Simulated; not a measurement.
C2H3NSi: single-point calculation

- system: C2H3NSi
- method: RKS B3LYP-D4/def2-TZVPP

The geometry comes from this level: PBE0-D4/def2-TZVP.

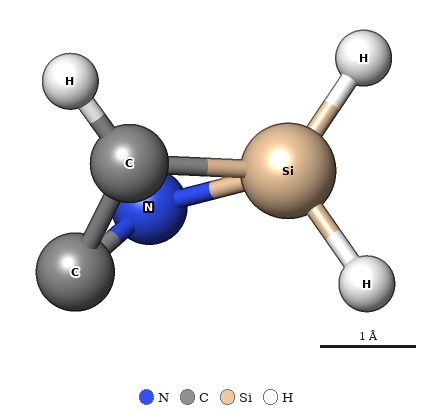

*The structure as given in the input (ball-and-stick view, seen at a tilt).*

### The input
```yaml
crystal:
  periodic: [false, false, false]
  atoms:
    - {symbol: N, position_ang: [-0.623913, -0.163227, 1.159544]}
    - {symbol: C, position_ang: [0.357995, -1.027647, 1.054540]}
    - {symbol: C, position_ang: [0.815482, 0.245997, 0.374032]}
    - {symbol: Si, position_ang: [-0.714891, 0.629434, -0.459402]}
    - {symbol: H, position_ang: [1.505578, 0.904477, 0.891832]}
    - {symbol: H, position_ang: [-1.306430, 1.984536, -0.519474]}
    - {symbol: H, position_ang: [-1.231025, -0.271491, -1.503627]}
basis:
  gaussian: {orbitals: def2-TZVPP}
hamiltonian: {xc: {name: B3LYP}, dispersion: d4}
```

Run on 2 threads of Arm Neoverse V1, 95 GiB of memory available, shared host.

Launched with:
```bash
dft run in.yaml --threads 2 --pin off --events-out ev --progress --plain --max-ram 4352MiB
```

### Output
```
Functional definition: B3LYP
  name "B3LYP"
  cite "Stephens, Devlin, Chabalowski & Frisch, J. Phys. Chem. 98, 11623 (1994) doi:10.1021/j100096a001"
  cite "Becke, Phys. Rev. A 38, 3098 (1988) doi:10.1103/PhysRevA.38.3098"
  cite "Lee, Yang & Parr, Phys. Rev. B 37, 785 (1988) doi:10.1103/PhysRevB.37.785"
  cite "Vosko, Wilk & Nusair, Can. J. Phys. 58, 1200 (1980) doi:10.1139/p80-159"
  parameter a0 = 0.2
  parameter ax = 0.72
  parameter ac = 0.81
  exchange = (1 - a0 - ax)*slater_x + ax*b88_x + a0*exact_x
  correlation = (1 - ac)*vwn_rpa_c + ac*lyp_c
983 factors; their error is unknown
mean field evaluation 1: about -11482.0424 eV, gradient 5.0e1 eV
mean field evaluation 2: about -11471.9206 eV, gradient 8.0e1 eV
mean field evaluation 4: about -11487.6766 eV, gradient 1.1e1 eV
mean field evaluation 8: about -11487.9507 eV, gradient 1.5e-1 eV
mean field evaluation 16: about -11487.9577 eV, gradient 1.2e-4 eV
mean field -11487.95768354 eV, -422.1746580527 hartree, gradient 3.4e-5 eV, S^2 0.000000; 0 other end points of the search recorded, 0 dependent functions left out
reference -11487.95792747 eV, -422.1746670171 hartree; 18, 18 occupied and 159, 159 virtual orbitals, 983 factors
Total energy: -11488.18702336 eV, -422.1830861355 hartree
```

### Key numbers

| quantity | value |
| --- | --- |
| outcome | converged |
| total energy | −11488.1870 eV |
| mean-field energy | −11487.9579 eV |
| dispersion energy | −0.2291 eV |
| SCF solution under orbital rotations | stable |
| wall time | 3 s (CPU time 5.7 s) |
| peak memory | 0.38 GiB |
